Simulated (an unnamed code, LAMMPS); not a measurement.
**A frame of amorphous polyacrylonitrile (as short chains C14N4H18) from 540 K (108 atoms): where an added charge goes**

Aim: add and remove one electron in a frame of amorphous polyacrylonitrile (as short chains C14N4H18) from 540 K (108 atoms), with atoms held and relaxed, and read trapping energy and localisation.

Method: Kohn-Sham DFT, PBE+D3(BJ), PAW (set soft_2), plane waves, in the unnamed code.

### Step 1. Set-up

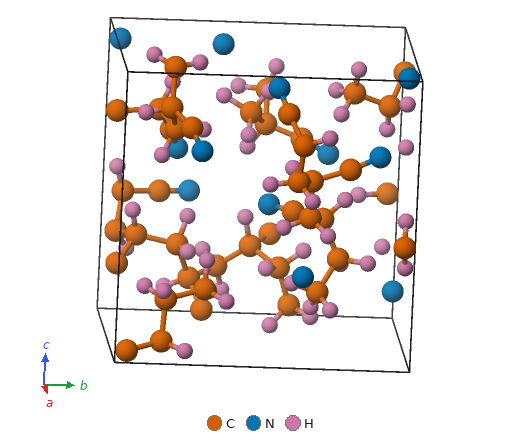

Start, viewed slightly off an axis; carbon orange, nitrogen blue, hydrogen pink. Bonds to atoms that aren't drawn are left out. Some periodic images of atoms are drawn too.

The cell holds 108 atoms: 42 C, 12 N and 54 H. Cell: a = 10.877 Å, b = 10.877 Å, c = 10.877 Å, α = 90.0°, β = 90.0°, γ = 90.0°. 3 polyacrylonitrile chains of 4 units with methyl end groups placed at random, at 0.938 g/cm³; overlaps pushed apart, then 20 ps at 800 K with MMFF94 bonds, angles, torsions, charges and radii (Halgren, J. Comput. Chem. 17, 490 (1996)) in harmonic and 12-6 forms. Snapshot after 30 ps at 540 K and fixed volume.

Limits known from the start: The network of contacts between molecules at the start is that of the classical potential that made the cell, and needn't be the one that DFT or experiment would give. The Brillouin zone is sampled at Γ only, in a cell whose shortest periodic width is 11 Å.

### Step 2. Single point at the start

A single point comes first, to see the forces before anything moves.

Contents of input.yaml:

```yaml
crystal:
  lattice:
    - [10.87734, 0.0, 0.0]
    - [0.0, 10.87734, 0.0]
    - [0.0, 0.0, 10.87734]
  atoms:
    - { symbol: C, position: [0.72823, 0.31198, 0.21239] }
    - { symbol: C, position: [0.7727, 0.17889, 0.18169] }
    - { symbol: C, position: [0.79094, 0.16882, 0.03988] }
    - { symbol: C, position: [0.85469, 0.04903, 0.01545] }
    - { symbol: "N", position: [0.90897, 0.95982, 0.99243] }
    - { symbol: C, position: [0.67411, 0.1831, 0.96165] }
    - { symbol: C, position: [0.7034, 0.17523, 0.82758] }
    - { symbol: C, position: [0.8115, 0.23867, 0.78018] }
    - { symbol: "N", position: [0.88814, 0.27253, 0.71517] }
    - { symbol: C, position: [0.60474, 0.19846, 0.7368] }
    - { symbol: C, position: [0.484, 0.1477, 0.78021] }
    - { symbol: C, position: [0.3901, 0.19611, 0.69542] }
    - { symbol: "N", position: [0.32181, 0.22459, 0.61922] }
    - { symbol: C, position: [0.49108, 0.00467, 0.77216] }
    - { symbol: C, position: [0.37054, 0.93471, 0.79618] }
    - { symbol: C, position: [0.29297, 0.9851, 0.89905] }
    - { symbol: "N", position: [0.22022, 0.02253, 0.96979] }
    - { symbol: C, position: [0.3993, 0.81225, 0.84214] }
    - { symbol: H, position: [0.716, 0.31655, 0.30916] }
    - { symbol: H, position: [0.79551, 0.38349, 0.18449] }
    - { symbol: H, position: [0.63312, 0.33391, 0.1897] }
    - { symbol: H, position: [0.86233, 0.16478, 0.22564] }
    - { symbol: H, position: [0.70818, 0.10937, 0.21312] }
    - { symbol: H, position: [0.85016, 0.24601, 0.01957] }
    - { symbol: H, position: [0.6055, 0.11399, 0.98949] }
    - { symbol: H, position: [0.64057, 0.26772, 0.97448] }
    - { symbol: H, position: [0.71923, 0.0871, 0.81156] }
    - { symbol: H, position: [0.58822, 0.29296, 0.73483] }
    - { symbol: H, position: [0.61925, 0.15417, 0.64816] }
    - { symbol: H, position: [0.46554, 0.18886, 0.87265] }
    - { symbol: H, position: [0.56078, 0.98166, 0.83944] }
    - { symbol: H, position: [0.54135, 0.98429, 0.68757] }
    - { symbol: H, position: [0.32028, 0.93217, 0.70764] }
    - { symbol: H, position: [0.31282, 0.75419, 0.83431] }
    - { symbol: H, position: [0.44688, 0.81898, 0.93244] }
    - { symbol: H, position: [0.46633, 0.76557, 0.78096] }
    - { symbol: C, position: [0.22568, 0.6324, 0.07491] }
    - { symbol: C, position: [0.24638, 0.59115, 0.2055] }
    - { symbol: C, position: [0.1526, 0.49747, 0.26048] }
    - { symbol: C, position: [0.0441, 0.5695, 0.28397] }
    - { symbol: "N", position: [0.95855, 0.62735, 0.30717] }
    - { symbol: C, position: [0.12185, 0.38735, 0.18242] }
    - { symbol: C, position: [0.22312, 0.29002, 0.15627] }
    - { symbol: C, position: [0.31445, 0.33182, 0.06571] }
    - { symbol: "N", position: [0.39071, 0.36099, 0.99374] }
    - { symbol: C, position: [0.28695, 0.24138, 0.2822] }
    - { symbol: C, position: [0.28505, 0.1008, 0.31097] }
    - { symbol: C, position: [0.36253, 0.03458, 0.22428] }
    - { symbol: "N", position: [0.42965, 0.96908, 0.17094] }
    - { symbol: C, position: [0.1594, 0.03988, 0.29835] }
    - { symbol: C, position: [0.10301, 0.06192, 0.42559] }
    - { symbol: C, position: [0.04941, 0.18873, 0.4194] }
    - { symbol: "N", position: [0.02119, 0.29112, 0.41881] }
    - { symbol: C, position: [0.99816, 0.9648, 0.42653] }
    - { symbol: H, position: [0.13444, 0.65039, 0.04814] }
    - { symbol: H, position: [0.25621, 0.56918, 0.00919] }
    - { symbol: H, position: [0.28481, 0.7032, 0.04736] }
    - { symbol: H, position: [0.24399, 0.67295, 0.26603] }
    - { symbol: H, position: [0.33277, 0.54296, 0.21787] }
    - { symbol: H, position: [0.17637, 0.47562, 0.36284] }
    - { symbol: H, position: [0.0783, 0.41148, 0.09369] }
    - { symbol: H, position: [0.03725, 0.34449, 0.2218] }
    - { symbol: H, position: [0.18532, 0.20931, 0.11866] }
    - { symbol: H, position: [0.24472, 0.27509, 0.37218] }
    - { symbol: H, position: [0.38473, 0.27182, 0.27566] }
    - { symbol: H, position: [0.32417, 0.08312, 0.40198] }
    - { symbol: H, position: [0.15449, 0.94476, 0.27252] }
    - { symbol: H, position: [0.10427, 0.08159, 0.22974] }
    - { symbol: H, position: [0.1428, 0.03659, 0.51636] }
    - { symbol: H, position: [0.94201, 0.97263, 0.34684] }
    - { symbol: H, position: [0.04161, 0.86414, 0.42734] }
    - { symbol: H, position: [0.93882, 0.96894, 0.50667] }
    - { symbol: C, position: [0.64835, 0.69861, 0.2001] }
    - { symbol: C, position: [0.59254, 0.76818, 0.30626] }
    - { symbol: C, position: [0.59311, 0.71068, 0.44187] }
    - { symbol: C, position: [0.50476, 0.61483, 0.44793] }
    - { symbol: "N", position: [0.43044, 0.53666, 0.45632] }
    - { symbol: C, position: [0.7231, 0.65898, 0.46814] }
    [... 24 atom lines left out ...]
    - { symbol: H, position: [0.08195, 0.56392, 0.86677] }
    - { symbol: H, position: [0.00775, 0.44314, 0.7821] }
    - { symbol: H, position: [0.12639, 0.47514, 0.59636] }
    - { symbol: H, position: [0.34383, 0.46289, 0.67644] }
    - { symbol: H, position: [0.28423, 0.52806, 0.81894] }
    - { symbol: H, position: [0.23538, 0.38073, 0.78914] }
kpoints:
  mp_grid: { grid: [1, 1, 1] }
hamiltonian:
  xc: pbe
  dispersion: d3bj
scf:
  occupations: { method: fermi_dirac, width: 0.025 }
output:
  forces: true
```

Launch:

```bash
> dft run input.yaml --threads 4 --pin off --max-ram 8192MiB --backend cpu --events-out ev --progress --plain --runs-dir out
```

Numbers of over 12 decimals in the logs are rounded to 6 here.

The log of the run:

```text
[...]
Pseudopotentials: kind: paw
Pseudopotential: C, paw, valence charge 4, recommended cutoff 420 eV (normal), C.paw
Pseudopotential: N, paw, valence charge 5, recommended cutoff 420 eV (normal), N.paw
Pseudopotential: H, paw, valence charge 1, recommended cutoff 420 eV (normal), H.paw
[... 5 lines on functional and potentials left out ...]
Crystal: 108 atoms, lattice volume = 1286.969 Å³
Basis set: ecut = 420 eV, 25269 PW (Γ), exchange–correlation on 150×150×150 points (8 copies of the dense FFT grid, shifted against one another)
Bands: 249, of which v1, the nominal top of the filled ones, is band 141 counted from 1 (140 counted from 0)
Symmetry: 1 space group operations
Space group: P1 (ITA 1), of the structure as read, at distance tolerance 1.1e-4 Å
k-points: 1
[... 7 lines on functional and potentials left out ...]
Initial density: superposition of atomic densities (neutral atoms: chi_scale 0, normalization atom), corrected by the library's trained network
Initial wavefunctions: pseudopotential atomic-orbital guess
[...]
SCF iter   1: F=—  HF=-16004.394771 eV  |F-HF|=—  |Δ(HF+E_count)|=         —  Δρ=4.60e-3  dr2=4.29e-1  ethr=1.77e-3  ⟨swp⟩=6.0  Hψ=1147  notcnv=0  defer=44
preconditioner: auto → Resta (q_TF=auto, 2.118 Å⁻¹)  ε∞=2.4  [insulator: Δε(μ)=5.779 eV  Ē_g=14.803 eV  σ=0.025 eV  W_gap=1.00  n_scr=202 (ndim 8)  ℏωp=17.4 eV  f_vac=0.274  D(μ)=0.00/eV (n_scr^D=0)  ε∞_Penn≈2.4]
SCF iter   2: F=—  HF=-16004.360626 eV  |F-HF|=—  |Δ(HF+E_count)|=   3.41e-2  Δρ=2.57e-3  dr2=1.11e-1  ethr=1.52e-4  ⟨swp⟩=2.0  Hψ=426  notcnv=0  defer=103
SCF iter   3: F=—  HF=-16004.358820 eV  |F-HF|=—  |Δ(HF+E_count)|=   1.81e-3  Δρ=1.56e-3  dr2=4.55e-2  ethr=3.93e-5  ⟨swp⟩=2.0  Hψ=290  notcnv=0  defer=17
automatic band count: iteration 3 solves 163 bands in place of 249: the levels show a gap, and the empty bands left out lie too high to hold charge; the band table lists the bands solved (type scf.n_extra_bands for more)
SCF iter   4: F=—  HF=-16004.355984 eV  |F-HF|=—  |Δ(HF+E_count)|=   2.84e-3  Δρ=4.62e-4  dr2=4.39e-3  ethr=1.61e-5  ⟨swp⟩=2.0  Hψ=290  notcnv=0  defer=17
SCF iter   5: F=—  HF=-16004.355796 eV  |F-HF|=—  |Δ(HF+E_count)|=   1.88e-4  Δρ=2.30e-4  dr2=8.74e-4  ethr=1.56e-6  ⟨swp⟩=2.0  Hψ=289  notcnv=0  defer=17
[...]
SCF iter   9: F=—  HF=-16004.354295 eV  |F-HF|=—  |Δ(HF+E_count)|=   8.43e-7  Δρ=8.48e-6  dr2=1.09e-6  ethr=1.72e-9  ⟨swp⟩=2.0  Hψ=286  notcnv=0  defer=17
SCF iter  10: F=-16004.354295 eV  HF=-16004.354295 eV  |F-HF|=4.22e-8  |Δ(HF+E_count)|=   1.76e-7  Δρ=2.36e-6  dr2=8.73e-8  ethr=3.55e-11  ⟨swp⟩=3.0  Hψ=730  notcnv=0
SCF 1 converged in 10 iterations: F = -16004.354295 eV  dr2 = 8.73e-8
[...]
SCF converged after 10 iterations
Free energy (F): -16004.354295 eV
Harris-Foulkes:  -16004.354295 eV  (|F-HF|=4.22e-8)
Internal energy: -16004.354295 eV  (E = F + TS)
E sigma→0 (E₀):  -16004.354295 eV
Fermi energy:    0.310209 eV
--- Per-component energies (eV) ---
[...]
Σ components = -16004.354295   (vs F -16004.354295, Δ=0.00e0)
--- Forces (eV/Å), atoms counted from 1 ---
  atom   1  C      0.26749020    -0.76190639     0.09167664
  atom   2  C     -0.47207983     1.51781335    -0.83366169
  atom   3  C      0.00083293    -1.46656592     0.85712071
  atom   4  C     -0.05730176     1.07487605    -0.37143317
[...]
atom 108  H      0.07752938     1.56234923    -1.57507814
  max |Σ_I F_I| component: 2.61e-4 eV/Å
```

Elapsed: 6.2 s, on 4 threads of Arm Neoverse V2, shared host; peak memory 1.2 GiB.

Reading the cycles: dr2 is the Hartree energy of the density residual (eV), the measure of convergence; HF is the Harris–Foulkes estimate of the energy, which meets the free energy F at convergence.

The r.m.s. force at the start is 1.1 eV/Å.

### Step 3. Relaxation

With the cell held, the atoms are moved downhill towards a nearby minimum.

Contents of input.yaml:

```yaml
crystal:
  lattice:
    - [10.87734, 0.0, 0.0]
    - [0.0, 10.87734, 0.0]
    - [0.0, 0.0, 10.87734]
  atoms:
    [... the 108 atom lines of step 2 ...]
kpoints:
  mp_grid: { grid: [1, 1, 1] }
hamiltonian:
  xc: pbe
  dispersion: d3bj
scf:
  occupations: { method: fermi_dirac, width: 0.025 }
output:
  forces: true
relax:
  f_tol: 0.05
  max_steps: 120
```

The log of the run:

```text
[...]
Crystal: 108 atoms, lattice volume = 1286.969 Å³
Basis set: ecut = 420 eV, 25269 PW (Γ), exchange–correlation on 150×150×150 points (8 copies of the dense FFT grid, shifted against one another)
Bands: 249, of which v1, the nominal top of the filled ones, is band 141 counted from 1 (140 counted from 0)
Symmetry: 1 space group operations
[...]
k-points: 1
[...]
SCF iter   1: F=—  HF=-16004.394771 eV  |F-HF|=—  |Δ(HF+E_count)|=         —  Δρ=4.60e-3  dr2=4.29e-1  ethr=1.77e-3  ⟨swp⟩=6.0  Hψ=1147  notcnv=0  defer=44
[...]
SCF iter   6: F=—  HF=-16004.354371 eV  |F-HF|=—  |Δ(HF+E_count)|=   5.92e-5  Δρ=1.60e-4  dr2=4.16e-4  ethr=3.20e-7  ⟨swp⟩=2.0  Hψ=287  notcnv=0  defer=103
SCF iter   7: F=-16004.354292 eV  HF=-16004.354298 eV  |F-HF|=6.18e-6  |Δ(HF+E_count)|=   7.30e-5  Δρ=3.19e-5  dr2=1.60e-5  ethr=2.22e-8  ⟨swp⟩=2.0  Hψ=679  notcnv=0
SCF 1 converged in 7 iterations: F = -16004.354292 eV  dr2 = 1.60e-5
[...]
relax step   1: F+E_penalty+E_count = -16004.35429196 eV  Δ(F+E_penalty+E_count) = +0.000e0 eV  max|allowed force component| = 4.878e0 eV/Å  Δτ_max = 0.0000 Å  (7 SCF iters, dr2 threshold 6.25e-5 eV, accepted)
[...]
relax step   2: F+E_penalty+E_count = -16009.77638158 eV  Δ(F+E_penalty+E_count) = -5.422e0 eV  max|allowed force component| = 1.360e0 eV/Å  Δτ_max = 0.1951 Å  (7 SCF iters, dr2 threshold 1.00e-4 eV, accepted)
[...]
relax step   3: F+E_penalty+E_count = -16010.67574513 eV  Δ(F+E_penalty+E_count) = -8.994e-1 eV  max|allowed force component| = 7.594e-1 eV/Å  Δτ_max = 0.1932 Å  (7 SCF iters, dr2 threshold 1.00e-4 eV, accepted)
relax step   4: F+E_penalty+E_count = -16010.91350174 eV  Δ(F+E_penalty+E_count) = -2.378e-1 eV  max|allowed force component| = 5.929e-1 eV/Å  Δτ_max = 0.1945 Å  (7 SCF iters, dr2 threshold 4.48e-5 eV, accepted)
relax step   5: F+E_penalty+E_count = -16011.04640232 eV  Δ(F+E_penalty+E_count) = -1.329e-1 eV  max|allowed force component| = 4.536e-1 eV/Å  Δτ_max = 0.1926 Å  (6 SCF iters, dr2 threshold 1.00e-4 eV, accepted)
relax step   6: F+E_penalty+E_count = -16011.13452604 eV  Δ(F+E_penalty+E_count) = -8.812e-2 eV  max|allowed force component| = 3.397e-1 eV/Å  Δτ_max = 0.1925 Å  (6 SCF iters, dr2 threshold 1.00e-4 eV, accepted)
relax step   7: F+E_penalty+E_count = -16011.19405312 eV  Δ(F+E_penalty+E_count) = -5.953e-2 eV  max|allowed force component| = 4.765e-1 eV/Å  Δτ_max = 0.1919 Å  (6 SCF iters, dr2 threshold 6.48e-5 eV, accepted)
relax step   8: F+E_penalty+E_count = -16011.23371629 eV  Δ(F+E_penalty+E_count) = -3.966e-2 eV  max|allowed force component| = 5.807e-1 eV/Å  Δτ_max = 0.1912 Å  (6 SCF iters, dr2 threshold 1.00e-4 eV, accepted)
relax step   9: F+E_penalty+E_count = -16011.25412102 eV  Δ(F+E_penalty+E_count) = -2.040e-2 eV  max|allowed force component| = 7.369e-1 eV/Å  Δτ_max = 0.1918 Å  (6 SCF iters, dr2 threshold 1.00e-4 eV, accepted)
relax step  10: F+E_penalty+E_count = -16011.30261100 eV  Δ(F+E_penalty+E_count) = -4.849e-2 eV  max|allowed force component| = 6.394e-2 eV/Å  Δτ_max = 0.1881 Å  (5 SCF iters, dr2 threshold 1.00e-4 eV, accepted)
relax step  11: F+E_penalty+E_count = -16011.30792418 eV  Δ(F+E_penalty+E_count) = -5.313e-3 eV  max|allowed force component| = 5.891e-2 eV/Å  Δτ_max = 0.0978 Å  (9 SCF iters, accepted)
relax step  12: F+E_penalty+E_count = -16011.31293570 eV  Δ(F+E_penalty+E_count) = -5.012e-3 eV  max|allowed force component| = 6.071e-2 eV/Å  Δτ_max = 0.0666 Å  (9 SCF iters, accepted)
relax step  13: F+E_penalty+E_count = -16011.31876074 eV  Δ(F+E_penalty+E_count) = -5.825e-3 eV  max|allowed force component| = 9.272e-2 eV/Å  Δτ_max = 0.1454 Å  (8 SCF iters, dr2 threshold 3.13e-6 eV, accepted)
relax step  14: F+E_penalty+E_count = -16011.32287851 eV  Δ(F+E_penalty+E_count) = -4.118e-3 eV  max|allowed force component| = 2.026e-1 eV/Å  Δτ_max = 0.1478 Å  (7 SCF iters, dr2 threshold 8.60e-6 eV, accepted)
relax step  15: F+E_penalty+E_count = -16011.32810007 eV  Δ(F+E_penalty+E_count) = -5.222e-3 eV  max|allowed force component| = 2.733e-1 eV/Å  Δτ_max = 0.1114 Å  (7 SCF iters, dr2 threshold 4.10e-5 eV, accepted)
relax step  16: F+E_penalty+E_count = -16011.33538479 eV  Δ(F+E_penalty+E_count) = -7.285e-3 eV  max|allowed force component| = 2.673e-1 eV/Å  Δτ_max = 0.1226 Å  (7 SCF iters, dr2 threshold 7.47e-5 eV, accepted)
relax step  17: F+E_penalty+E_count = -16011.34185559 eV  Δ(F+E_penalty+E_count) = -6.471e-3 eV  max|allowed force component| = 1.867e-1 eV/Å  Δτ_max = 0.1446 Å  (7 SCF iters, dr2 threshold 6.83e-5 eV, accepted)
relax step  18: F+E_penalty+E_count = -16011.34782079 eV  Δ(F+E_penalty+E_count) = -5.965e-3 eV  max|allowed force component| = 1.463e-1 eV/Å  Δτ_max = 0.1310 Å  (7 SCF iters, dr2 threshold 1.70e-5 eV, accepted)
relax step  19: F+E_penalty+E_count = -16011.35489546 eV  Δ(F+E_penalty+E_count) = -7.075e-3 eV  max|allowed force component| = 1.526e-1 eV/Å  Δτ_max = 0.1212 Å  (8 SCF iters, dr2 threshold 1.04e-5 eV, accepted)
relax step  20: F+E_penalty+E_count = -16011.36408834 eV  Δ(F+E_penalty+E_count) = -9.193e-3 eV  max|allowed force component| = 2.969e-1 eV/Å  Δτ_max = 0.1777 Å  (8 SCF iters, dr2 threshold 1.43e-5 eV, accepted)
relax step  21: F+E_penalty+E_count = -16011.37142666 eV  Δ(F+E_penalty+E_count) = -7.338e-3 eV  max|allowed force component| = 4.630e-1 eV/Å  Δτ_max = 0.1755 Å  (7 SCF iters, dr2 threshold 8.82e-5 eV, accepted)
relax step  22: F+E_penalty+E_count = -16011.38051198 eV  Δ(F+E_penalty+E_count) = -9.085e-3 eV  max|allowed force component| = 4.500e-1 eV/Å  Δτ_max = 0.1259 Å  (6 SCF iters, dr2 threshold 1.00e-4 eV, accepted)
relax step  23: F+E_penalty+E_count = -16011.39550364 eV  Δ(F+E_penalty+E_count) = -1.499e-2 eV  max|allowed force component| = 2.694e-1 eV/Å  Δτ_max = 0.1950 Å  (6 SCF iters, dr2 threshold 1.00e-4 eV, accepted)
relax step  24: F+E_penalty+E_count = -16011.40760889 eV  Δ(F+E_penalty+E_count) = -1.211e-2 eV  max|allowed force component| = 2.957e-1 eV/Å  Δτ_max = 0.1954 Å  (8 SCF iters, dr2 threshold 2.60e-5 eV, accepted)
relax step  25: F+E_penalty+E_count = -16011.42607340 eV  Δ(F+E_penalty+E_count) = -1.846e-2 eV  max|allowed force component| = 3.343e-1 eV/Å  Δτ_max = 0.1977 Å  (7 SCF iters, dr2 threshold 3.14e-5 eV, accepted)
relax step  26: F+E_penalty+E_count = -16011.44473379 eV  Δ(F+E_penalty+E_count) = -1.866e-2 eV  max|allowed force component| = 2.964e-1 eV/Å  Δτ_max = 0.1501 Å  (6 SCF iters, dr2 threshold 1.00e-4 eV, accepted)
[...]
relax step  37: F+E_penalty+E_count = -16011.56205986 eV  Δ(F+E_penalty+E_count) = -7.132e-3 eV  max|allowed force component| = 1.372e-1 eV/Å  Δτ_max = 0.1955 Å  (8 SCF iters, dr2 threshold 4.09e-6 eV, accepted)
relax step  38: F+E_penalty+E_count = -16011.56575326 eV  Δ(F+E_penalty+E_count) = -3.693e-3 eV  max|allowed force component| = 2.047e-1 eV/Å  Δτ_max = 0.1244 Å  (8 SCF iters, dr2 threshold 1.06e-5 eV, accepted)
relax step  39: F+E_penalty+E_count = -16011.57105305 eV  Δ(F+E_penalty+E_count) = -5.300e-3 eV  max|allowed force component| = 1.642e-1 eV/Å  Δτ_max = 0.0634 Å  (5 SCF iters, dr2 threshold 4.19e-5 eV, accepted)
relax step  40: F+E_penalty+E_count = -16011.57942931 eV  Δ(F+E_penalty+E_count) = -8.376e-3 eV  max|allowed force component| = 1.271e-1 eV/Å  Δτ_max = 0.1091 Å  (7 SCF iters, dr2 threshold 1.73e-5 eV, accepted)
relax step  41: F+E_penalty+E_count = -16011.58768811 eV  Δ(F+E_penalty+E_count) = -8.259e-3 eV  max|allowed force component| = 2.264e-1 eV/Å  Δτ_max = 0.1679 Å  (8 SCF iters, dr2 threshold 9.67e-6 eV, accepted)
relax step  42: F+E_penalty+E_count = -16011.59261093 eV  Δ(F+E_penalty+E_count) = -4.923e-3 eV  max|allowed force component| = 1.750e-1 eV/Å  Δτ_max = 0.1057 Å  (7 SCF iters, dr2 threshold 3.07e-5 eV, accepted)
relax step  43: F+E_penalty+E_count = -16011.59682327 eV  Δ(F+E_penalty+E_count) = -4.212e-3 eV  max|allowed force component| = 1.191e-1 eV/Å  Δτ_max = 0.0430 Å  (6 SCF iters, dr2 threshold 1.83e-5 eV, accepted)
relax step  44: F+E_penalty+E_count = -16011.60144825 eV  Δ(F+E_penalty+E_count) = -4.625e-3 eV  max|allowed force component| = 4.037e-2 eV/Å  Δτ_max = 0.0682 Å  (7 SCF iters, dr2 threshold 6.57e-6 eV, accepted)
relax step  45: F+E_penalty+E_count = -16011.60145093 eV  Δ(F+E_penalty+E_count) = -2.686e-6 eV  max|allowed force component| = 4.040e-2 eV/Å  Δτ_max = 0.0000 Å  (4 SCF iters, accepted)
relax step  46: F+E_penalty+E_count = -16011.60485041 eV  Δ(F+E_penalty+E_count) = -3.399e-3 eV  max|allowed force component| = 4.069e-2 eV/Å  Δτ_max = 0.1122 Å  (10 SCF iters, accepted)
relax step  47: F+E_penalty+E_count = -16011.60702616 eV  Δ(F+E_penalty+E_count) = -2.176e-3 eV  max|allowed force component| = 3.436e-2 eV/Å  Δτ_max = 0.1105 Å  (10 SCF iters, accepted)
[...]
relax step  48: F+E_penalty+E_count = -16011.60912432 eV  Δ(F+E_penalty+E_count) = -2.098e-3 eV  max|allowed force component| = 3.011e-2 eV/Å  Δτ_max = 0.0780 Å  (9 SCF iters, accepted)
SCF converged after 9 iterations
Free energy (F): -16011.609124 eV
[...]
Internal energy: -16011.609124 eV  (E = F + TS)
E sigma→0 (E₀):  -16011.609124 eV
Fermi energy:    0.375447 eV
[...]
Σ components = -16011.609124   (vs F -16011.609124, Δ=0.00e0)
--- Forces (eV/Å), atoms counted from 1 ---
  atom   1  C      0.01233175     0.00188635    -0.02723585
  atom   2  C     -0.00569029     0.01454083     0.00725013
  atom   3  C     -0.00140065    -0.00317042     0.00213016
  atom   4  C      0.00446725    -0.01675742    -0.00461302
[...]
atom 108  H      0.00033653     0.00248799     0.00137770
  max |Σ_I F_I| component: 1.75e-4 eV/Å
--- Relaxed structure (48 steps of the walk, 48 accepted, 0 SCFs on fresh bases) ---
  F+E_penalty+E_count = -16011.60912432 eV   max|allowed force component| = 3.011e-2 eV/Å
  atoms:
    - { symbol: C, position: [0.693755, 0.334996, 0.298330] }
    - { symbol: C, position: [0.739669, 0.202897, 0.289958] }
    - { symbol: C, position: [0.796210, 0.171200, 0.163217] }
    - { symbol: C, position: [0.843736, 0.045498, 0.167441] }
[...]
- { symbol: H, position: [0.220049, 0.367266, 0.659186] }
```

The job ended after 4 min (4 threads; peak memory 1.2 GiB).

The relaxation converged after 48 steps, 7.25 eV below its start, with a largest force component of 0.030 eV/Å.

[end of part 1 of 4]

[Logs are printed without paths, hosts, clocks, repeated set-up lines and the standing remarks that a program may print on its own settings, such as how far it seeks lower states.]

[Hosts, paths, dates, database ids (printed as entryN), source tags and the programs' standing remarks are cut or masked in the printed files.]

[The MMFF94 radii named for the starting cell were scaled by 0.96; in molecules described by MMFF94, hydrogen bound to N, O or S took a small fixed 12-6 site in their place.]
